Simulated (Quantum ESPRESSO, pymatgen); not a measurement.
# The cell of TiO₂ by seven functionals, against the measured one

Anatase (TiO₂) (space group I4₁/amd, No. 141), with a = 3.785 Å and c = 9.520 Å, as measured (doi:10.1039/c1ce05185g). The cell and the atoms were relaxed at zero pressure with seven functionals in Quantum ESPRESSO.

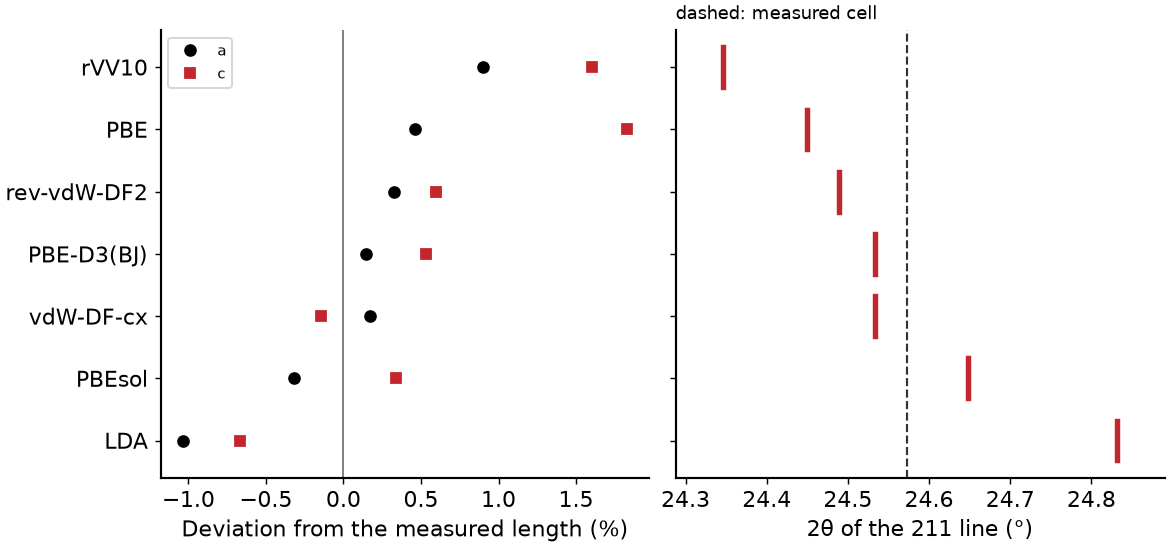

PBEsol and vdW-DF-cx come closest to the measured volume (−0.3 % and +0.2 %); LDA gives the smallest cell (−2.7 %) and rVV10 the largest (+3.4 %). LDA, PBEsol and PBE follow in their usual order: LDA binds most strongly, PBE least. The dispersion correction in PBE-D3(BJ) makes the cell's volume 1.9 % smaller than with PBE alone, most of all along c. In a powder pattern that matters: with Mo Kα₁ radiation (0.7093 Å) the (211) line stands at 24.57° for the measured cell and between 24.35° and 24.83° for the computed ones. The computed cells leave out thermal expansion and zero-point motion, which usually make a real cell slightly larger; it was measured at 298 K.

| functional | a (Å) | c (Å) | volume (%) |
| --- | --- | --- | --- |
| measured | 3.785 | 9.520 |  |
| LDA | 3.746 | 9.456 | −2.7 |
| PBEsol | 3.773 | 9.552 | −0.3 |
| vdW-DF-cx | 3.791 | 9.506 | +0.2 |
| PBE-D3(BJ) | 3.791 | 9.570 | +0.8 |
| rev-vdW-DF2 | 3.797 | 9.577 | +1.3 |
| PBE | 3.802 | 9.694 | +2.8 |
| rVV10 | 3.819 | 9.672 | +3.4 |

What the underlying runs cost (TiO2), on shared hosts:

| program | run | level | atoms | k-mesh | cutoff | hardware | wall time |
| --- | --- | --- | --- | --- | --- | --- | --- |
| pymatgen | X-ray powder pattern | – | – | – | – | 8 threads of Arm Neoverse V1 | 1.9 s |
| Quantum ESPRESSO's pw.x | cell relaxation | PBE | 6 | 10×10×10 | 544.2 eV | 8 MPI ranks of Arm Neoverse V1 | 4.9 min |
| Quantum ESPRESSO's pw.x | cell relaxation | PBEsol | 6 | 10×10×10 | 544.2 eV | 8 MPI ranks of Arm Neoverse V1 | 4.9 min |
| Quantum ESPRESSO's pw.x | cell relaxation | LDA | 6 | 10×10×10 | 544.2 eV | 8 MPI ranks of Arm Neoverse V1 | 5.1 min |
| Quantum ESPRESSO's pw.x | cell relaxation | PBE-D3(BJ) | 6 | 10×10×10 | 544.2 eV | 8 MPI ranks of Arm Neoverse V1 | 4.9 min |
| Quantum ESPRESSO's pw.x | cell relaxation | vdW-DF-cx | 6 | 10×10×10 | 544.2 eV | 8 MPI ranks of Arm Neoverse V1 | 5.7 min |
| Quantum ESPRESSO's pw.x | cell relaxation | rVV10 | 6 | 10×10×10 | 544.2 eV | 8 MPI ranks of Arm Neoverse V1 | 6.2 min |
| Quantum ESPRESSO's pw.x | cell relaxation | rev-vdW-DF2 | 6 | 10×10×10 | 544.2 eV | 8 MPI ranks of Arm Neoverse V1 | 6.2 min |

[This study's Quantum ESPRESSO runs used version 7.5.]
